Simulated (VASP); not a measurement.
# LaFeAsO: structure and properties in VASP, part 2 of 3

Aim: relax LaFeAsO with optB86b-vdW + U, compute its properties on that cell and hold them against experiment. The start is a cell from a database of measured crystal structures.

VASP 6.6.1; optB86b-vdW, DFT+U (Fe d 5 eV), spin-polarised from a ferromagnetic start; plane waves and PAW (La, Fe, As, O).

Still holding for the runs below: The magnetic state follows from one typed start and may not be the lowest.

So far, moment of the cell, from the last line of the log (μB): step 2 (relaxing cell and atoms (optB86b-vdW + U)) 7.51; step 4 (single point with fields (optB86b-vdW + U)) 7.51.

## Step 6: Total and projected DOS (optB86b-vdW + U)

A density of states needs more k-points than a total energy; ISMEAR = -5 takes tetrahedra, and LORBIT projects the states on the PAW spheres. The mesh is finer than in the run before.

The input, INCAR:

```
SYSTEM = LaFeAsO
PREC = Accurate
ENCUT = 520
EDIFF = 1E-06
NELM = 150
ISMEAR = -5
SIGMA = 0.05
LREAL = .FALSE.
ALGO = Normal
GGA = MK
AGGAC = 0
LUSE_VDW = .TRUE.
PARAM1 = 0.1234
PARAM2 = 1
LASPH = .TRUE.
NBANDS = 59
ISPIN = 2
MAGMOM = 0.015 0.015 3.584 3.584 0.013 0.013 0.007 0.007
LDAU = .TRUE.
LDAUTYPE = 2
LDAUL = -1 2 -1 -1
LDAUU = 0 5 0 0
LDAUJ = 0 0 0 0
LDAUPRINT = 1
LMAXMIX = 6
AMIX = 0.2
BMIX = 1E-04
AMIX_MAG = 0.8
BMIX_MAG = 1E-04
LORBIT = 11
LWAVE = .FALSE.
LCHARG = .FALSE.
KPAR = 4
NEDOS = 2001
```

The input, POSCAR:

```
LaFeAsO
1.0
    4.0754417468      0.0000000000      0.0000000000
    0.0000000000      4.0754417468      0.0000000000
    0.0000000000      0.0000000000      9.2213156343
La Fe As O
2 2 2 2
Direct
    0.5000000000      0.0000000000      0.1319873081
    0.0000000000      0.5000000000      0.8680126919
    0.0000000000      0.0000000000      0.5000000000
    0.5000000000      0.5000000000      0.5000000000
    0.5000000000      0.0000000000      0.6750568421
    0.0000000000      0.5000000000      0.3249431579
    0.0000000000      0.0000000000      0.0000000000
    0.5000000000      0.5000000000      0.0000000000
```

The input, KPOINTS:

```
Automatic mesh
0
Gamma
8 8 4
0 0 0
```

PAW data sets: La, Fe, As and O (PBE family, release 64).

Started as:

```console
$ mpirun -np 4 vasp_std
```

Elapsed: 6.5 min, on 4 MPI ranks of AMD EPYC 9R45, shared host; peak memory 4.3 GiB; 26 min of CPU time.

With tetrahedra the forces and stress of a metal are not exact derivatives of the energy.

Numbers from this step:

- SCF cycles: 28
- irreducible k-points: 45
- Fermi energy: 6.197 eV
- pressure: 0.2579 GPa
- moment of the cell, from the last line of the log: 7.674 μB
- DOS at the Fermi level: 1.447 states/eV/cell

The density of states has structure finer than the step of the table below, so its rows give means over 1 eV, whole bins alone (the curve runs from -12.0 to 2.88 eV). Peaks (eV: height): total down -10.1: 7.03, -3.8: 7.77, 1.7: 8.87, 1.8: 10.8; total up -10.4: 8.25, -6.5: 8.77, -6.4: 9.96, -4.3: 7.74; Fe d up -6.5: 7.85, -6.4: 8.58, -6.0: 6.76, -5.5: 5.23; Fe d down 1.0: 1.93, 1.7: 6.41, 1.8: 8.42, 2.4: 2.92; O p up -4.3: 2.29, -4.0: 2.36, -3.8: 2.90, -2.7: 2.13.

States under -12.0 eV and over 2.9 eV are left out. The density of states by energy, zero at the Fermi level; means over each step; 7 of 16 lines; values in states/eV/cell:

```csv
energy (eV),total down,total up,Fe d up,Fe d down,O p up,O p down,La f up
-11,0.406,0.865,0.0339,0.00160,9.5e-4,6.0e-4,1.5e-4
-10,1.59,1.14,0.0928,0.0227,8.1e-4,0.00150,5.0e-4
-9,0,0,0,0,0,0,0
-8,0,0,0,0,0,0,0
-7,0,2.27,1.98,0,0.00167,0,1.7e-4
-6,0,5.80,5.09,0,0.00790,0,5.1e-4
-5,0.589,1.87,1.45,0.0705,0.0576,0.0969,0.00153
-4,4.84,4.54,0.398,0.433,1.69,1.70,0.0605
-3,3.89,3.41,0.170,0.650,1.38,1.25,0.0976
-2,3.26,1.25,0.100,0.784,0.149,0.294,0.0218
-1,1.43,2.19,0.207,0.479,0.0970,0.0484,0.0414
0,0.714,0.698,0.0760,0.376,0.0215,0.00753,0.0174
1,1.69,1.2e-5,0,1.06,0,0.0192,0
2,4.93,1.84,0.0723,3.32,0.0385,0.0274,0.540
```

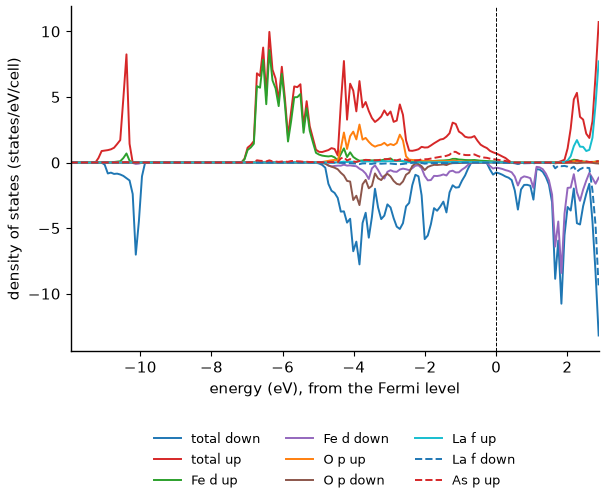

Density of states, plotted against energy. Down spins are drawn negative.

The finer mesh and the other smearing move the Fermi level by -0.02 eV from the 6×6×3 run, a small shift, which tests the Fermi level alone. Of the states within 0.3 eV of the Fermi level, the largest shares in the PAW spheres are Fe d 32 % and As p 18 %. The rest lies in smaller channels or between the spheres.

## Step 7: Volume scan with optB86b-vdW + U

An equation of state needs energies on both sides of the minimum, all on one mesh and cutoff.

INCAR, as its differences from that of step 6:

```diff
@@ -5,3 +5,3 @@
 NELM = 150
-ISMEAR = -5
+ISMEAR = 0
 SIGMA = 0.05
@@ -15,3 +15,3 @@
 LASPH = .TRUE.
-NBANDS = 59
+NBANDS = 47
 ISPIN = 2
@@ -33,2 +33,2 @@
 KPAR = 4
-NEDOS = 2001
+ISIF = 2
```

POSCAR, as its differences from that of step 6:

```diff
@@ -2,5 +2,5 @@
 1.0
-    4.0754417468      0.0000000000      0.0000000000
-    0.0000000000      4.0754417468      0.0000000000
-    0.0000000000      0.0000000000      9.2213156343
+    3.9922461220      0.0000000000      0.0000000000
+    0.0000000000      3.9922461220      0.0000000000
+    0.0000000000      0.0000000000      9.0330726994
 La Fe As O
```

The input, KPOINTS:

```
Automatic mesh
0
Gamma
6 6 3
0 0 0
```

Started as:

```console
$ mpirun -np 4 vasp_std
```

Elapsed: 3.3 min, on 4 MPI ranks; peak memory 3.1 GiB; 13 min of CPU time.

The scan keeps the cell's shape and the fractional positions fixed.

Numbers from this step:

```yaml
scf_cycles: 25
bands: 47
irreducible_k_points: 20
free_energy_toten: -38.91 eV
energy_at_zero_smearing: -38.91 eV
fermi_energy: 6.704 eV
pressure: 6.804 GPa
moment_of_the_cell_from_the_last_line_of_the_log: 7.437 μB
```

Spin moment in the PAW sphere by atom:

```csv
atom,spin moment in the PAW sphere (μB)
La1,0.02
La2,0.02
Fe3,3.54
Fe4,3.54
As5,0.01
As6,0.01
O7,0.01
O8,0.01
```

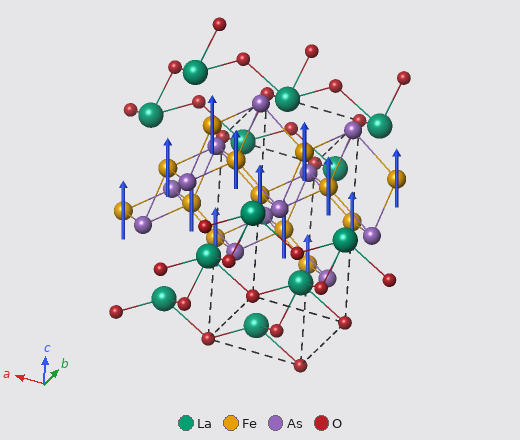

Spin moment in the PAW sphere as arrows, the longest 3.54 μB. Up and down stand for the sign. Arrows give size and sign along the axis of quantisation, drawn up and down the page. 2×2×1 cells are drawn. Some periodic images of atoms are drawn too.

Force by atom:

```csv
atom,x (eV/Å),y (eV/Å),z (eV/Å),size
La1,0.000,0.000,0.843,0.843
La2,0.000,0.000,-0.843,0.843
Fe3,0.000,0.000,0.000,0.000
Fe4,0.000,0.000,0.000,0.000
As5,0.000,0.000,0.261,0.261
As6,0.000,0.000,-0.261,0.261
O7,0.000,0.000,0.000,0.000
O8,0.000,0.000,0.000,0.000
```

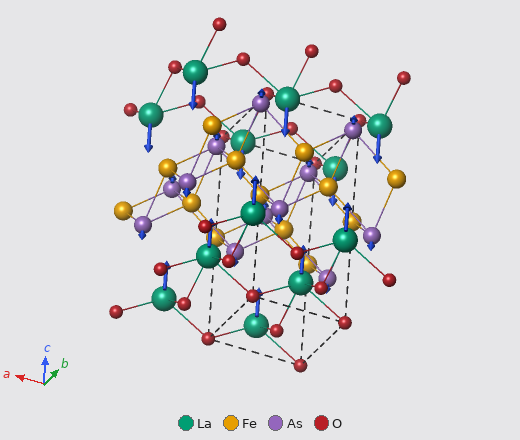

Force as arrows, the longest 0.843 eV/Å. 2×2×1 cells are drawn. Some periodic images of atoms are drawn too.

The pressure here is 6.80 GPa.

## Step 8: Volume scan with optB86b-vdW + U (run 2)

INCAR is that of step 7.

POSCAR, as its differences from that of step 7:

```diff
@@ -2,5 +2,5 @@
 1.0
-    3.9922461220      0.0000000000      0.0000000000
-    0.0000000000      3.9922461220      0.0000000000
-    0.0000000000      0.0000000000      9.0330726994
+    4.0203614577      0.0000000000      0.0000000000
+    0.0000000000      4.0203614577      0.0000000000
+    0.0000000000      0.0000000000      9.0966879834
 La Fe As O
```

KPOINTS is that of step 7.

Started as:

```console
$ mpirun -np 4 vasp_std
```

It took 3.4 min on 4 MPI ranks; peak memory 3.1 GiB.

Numbers from this step:

```yaml
free_energy_toten: -39.02 eV
energy_at_zero_smearing: -39.02 eV
fermi_energy: 6.540 eV
pressure: 4.278 GPa
moment_of_the_cell_from_the_last_line_of_the_log: 7.445 μB
```

Force by atom:

```csv
atom,x (eV/Å),y (eV/Å),z (eV/Å),size
La1,0.000,0.000,0.535,0.535
La2,0.000,0.000,-0.535,0.535
Fe3,0.000,0.000,0.000,0.000
Fe4,0.000,0.000,0.000,0.000
As5,0.000,0.000,0.162,0.162
As6,0.000,0.000,-0.162,0.162
O7,0.000,0.000,0.000,0.000
O8,0.000,0.000,0.000,0.000
```

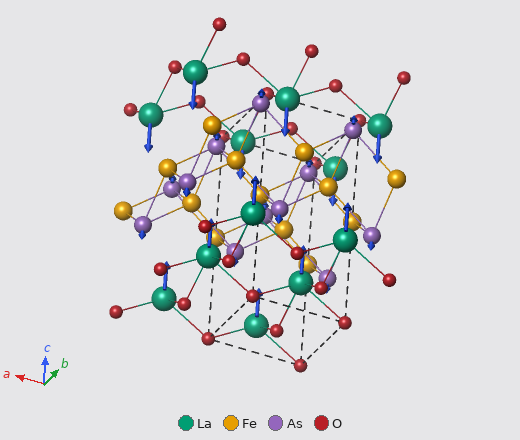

Force as arrows, the longest 0.535 eV/Å. 2×2×1 cells are drawn. Some periodic images of atoms are drawn too.

The pressure falls from 6.80 to 4.28 GPa.

## Step 9: Volume scan with optB86b-vdW + U (run 3)

INCAR is that of step 8.

POSCAR, as its differences from that of step 8:

```diff
@@ -2,5 +2,5 @@
 1.0
-    4.0203614577      0.0000000000      0.0000000000
-    0.0000000000      4.0203614577      0.0000000000
-    0.0000000000      0.0000000000      9.0966879834
+    4.0480889646      0.0000000000      0.0000000000
+    0.0000000000      4.0480889646      0.0000000000
+    0.0000000000      0.0000000000      9.1594257451
 La Fe As O
```

KPOINTS is that of step 8.

Started as:

```console
$ mpirun -np 4 vasp_std
```

Run time: 3.1 min. Hardware: 4 MPI ranks; peak memory 3.1 GiB.

The pressure falls from 4.28 to 1.98 GPa.

The run ends at a pressure of 1.98 GPa, with forces up to 0.25 eV/Å.

## Step 10: Volume scan with optB86b-vdW + U (run 4)

INCAR is that of step 9.

POSCAR, as its differences from that of step 9:

```diff
@@ -2,5 +2,5 @@
 1.0
-    4.0480889646      0.0000000000      0.0000000000
-    0.0000000000      4.0480889646      0.0000000000
-    0.0000000000      0.0000000000      9.1594257451
+    4.0754417468      0.0000000000      0.0000000000
+    0.0000000000      4.0754417468      0.0000000000
+    0.0000000000      0.0000000000      9.2213156343
 La Fe As O
```

KPOINTS is that of step 9.

Started as:

```console
$ mpirun -np 4 vasp_std
```

It took 3.6 min on 4 MPI ranks; peak memory 3.1 GiB.

The pressure falls from 1.98 to 0.00 GPa.

The run ends at a pressure of 0.00 GPa, with forces up to 0.0039 eV/Å.

## Step 11: Volume scan with optB86b-vdW + U (run 5)

INCAR is that of step 10.

POSCAR, as its differences from that of step 10:

```diff
@@ -2,5 +2,5 @@
 1.0
-    4.0754417468      0.0000000000      0.0000000000
-    0.0000000000      4.0754417468      0.0000000000
-    0.0000000000      0.0000000000      9.2213156343
+    4.1024322138      0.0000000000      0.0000000000
+    0.0000000000      4.1024322138      0.0000000000
+    0.0000000000      0.0000000000      9.2823857295
 La Fe As O
```

KPOINTS is that of step 10.

Started as:

```console
$ mpirun -np 4 vasp_std
```

Elapsed: 4 min, on 4 MPI ranks; peak memory 3.4 GiB; 16 min of CPU time.

The pressure falls from 0.00 to -1.77 GPa.

The run ends at a pressure of -1.77 GPa, with forces up to 0.24 eV/Å.

## Step 12: Volume scan with optB86b-vdW + U (run 6)

INCAR is that of step 11.

POSCAR, as its differences from that of step 11:

```diff
@@ -2,5 +2,5 @@
 1.0
-    4.1024322138      0.0000000000      0.0000000000
-    0.0000000000      4.1024322138      0.0000000000
-    0.0000000000      0.0000000000      9.2823857295
+    4.1290721305      0.0000000000      0.0000000000
+    0.0000000000      4.1290721305      0.0000000000
+    0.0000000000      0.0000000000      9.3426626505
 La Fe As O
```

KPOINTS is that of step 11.

Started as:

```console
$ mpirun -np 4 vasp_std
```

Run time: 3.6 min. Hardware: 4 MPI ranks; peak memory 3.4 GiB.

Spin moment in the PAW sphere by atom:

```csv
atom,spin moment in the PAW sphere (μB)
La1,0.01
La2,0.01
Fe3,3.62
Fe4,3.62
As5,0.02
As6,0.02
O7,0.01
O8,0.01
```

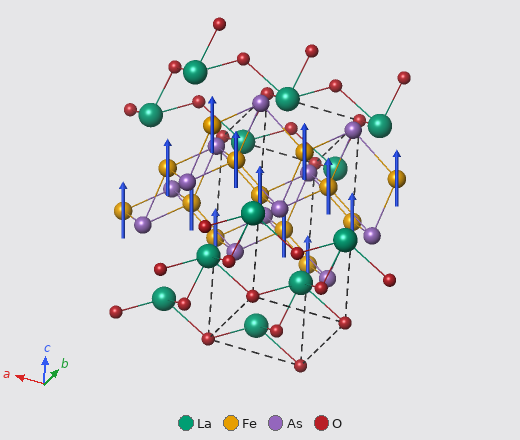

Spin moment in the PAW sphere as arrows, the longest 3.62 μB. Up and down stand for the sign. Arrows give size and sign along the axis of quantisation, drawn up and down the page. 2×2×1 cells are drawn. Some periodic images of atoms are drawn too.

The pressure falls from -1.77 to -3.39 GPa.

## Step 13: Volume scan with optB86b-vdW + U (run 7)

A prediction first. A parabola through the 6 pressures of evenly scaled cells so far, P = -0.01 -95.2 t +239 t² GPa with t = ln(V/V₁) and V₁ the volume at scale 1, gives -4.75 GPa at t = +0.0583.

INCAR is that of step 12.

POSCAR, as its differences from that of step 12:

```diff
@@ -2,5 +2,5 @@
 1.0
-    4.1290721305      0.0000000000      0.0000000000
-    0.0000000000      4.1290721305      0.0000000000
-    0.0000000000      0.0000000000      9.3426626505
+    4.1553726621      0.0000000000      0.0000000000
+    0.0000000000      4.1553726621      0.0000000000
+    0.0000000000      0.0000000000      9.4021716603
 La Fe As O
```

KPOINTS is that of step 12.

Started as:

```console
$ mpirun -np 4 vasp_std
```

Run time: 3.8 min. Hardware: 4 MPI ranks; peak memory 3.4 GiB; 15 min of CPU time.

The pressure falls from -3.39 to -4.86 GPa. The parabola predicted -4.75 GPa, +0.11 GPa off.

## Step 14: The series together

Times are for 4 MPI ranks of AMD EPYC 9R45, shared host. Results by setting:

```csv
no.,volume scale,energy above the lowest point (meV/atom),pressure (GPa),time,memory (GiB)
1,0.94,23.36,6.804,3.3 min,3.1
2,0.96,10,4.278,3.4 min,3.1
3,0.98,2.43,1.980,3.1 min,3.1
4,1,0,0.002863,3.6 min,3.1
5,1.02,2,-1.770,4 min,3.4
6,1.04,8.05,-3.395,3.6 min,3.4
7,1.06,17.79,-4.855,3.8 min,3.4
```

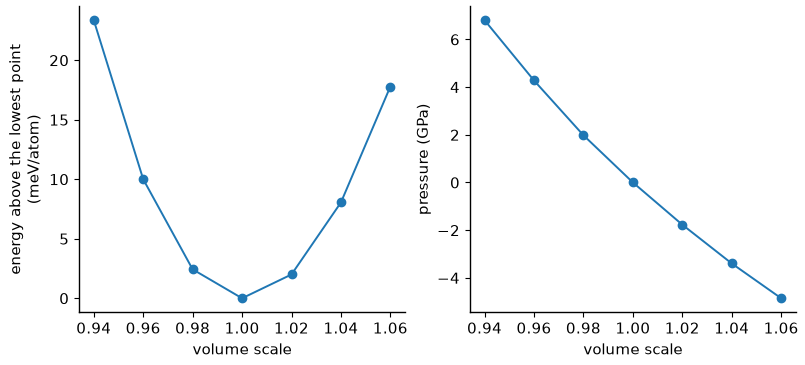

The series as plots.

## Step 15: Fit for optB86b-vdW + U

This step: Birch-Murnaghan fit, optB86b-vdW, DFT+U (Fe d 5 eV); plane waves and PAW (VASP 6.6.1).

Derived from the runs above.

This step gave:

* pressure derivative of the bulk modulus: 4.845
* r.m.s. error of the fit: 2.79e-5 eV/atom
* minimum inside the sampled range: yes
* bulk modulus: 94.56 GPa
* equilibrium volume of the fit: 19.16 Å³/atom

The energy above the fitted minimum by volume:

```csv
volume (Å³/atom),energy above the fitted minimum (eV/atom)
17.996,0.0234
18.379,0.0100
18.762,0.00248
19.145,5.0e-5
19.528,0.00205
19.911,0.00810
20.294,0.0178
```

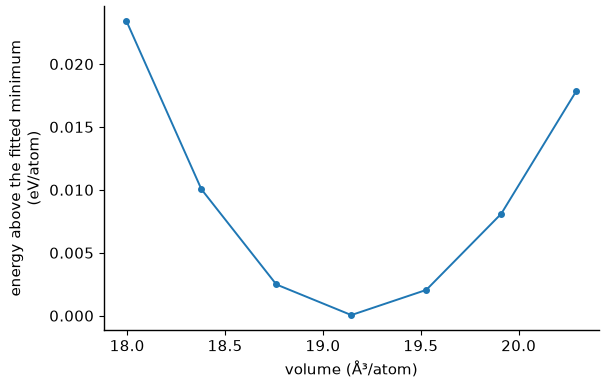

Energy above the fitted minimum, plotted against volume.

The fitted volume lies +0.06 % from the relaxed one. The atoms bear forces along the scan, since they were held; freeing them would lower the modulus.

(Part 2 of 3 ends here.)

[Lines on the potential files, build, host, timing and source positions are cut from VASP's logs without a mark.]

[Logs are printed without paths, hosts, clocks, repeated set-up lines and the standing remarks that a program may print on its own settings, such as how far it seeks lower states.]

[Hosts, paths, dates, database ids (printed as entryN), source tags and the programs' standing remarks are cut or masked in the printed files.]

[A measured line is paired with the nearest computed mode of its activity, which favours agreement.]

[In band tables of VASP the shares of atoms and orbitals are scaled to a sum of 1 inside the atoms' spheres.]
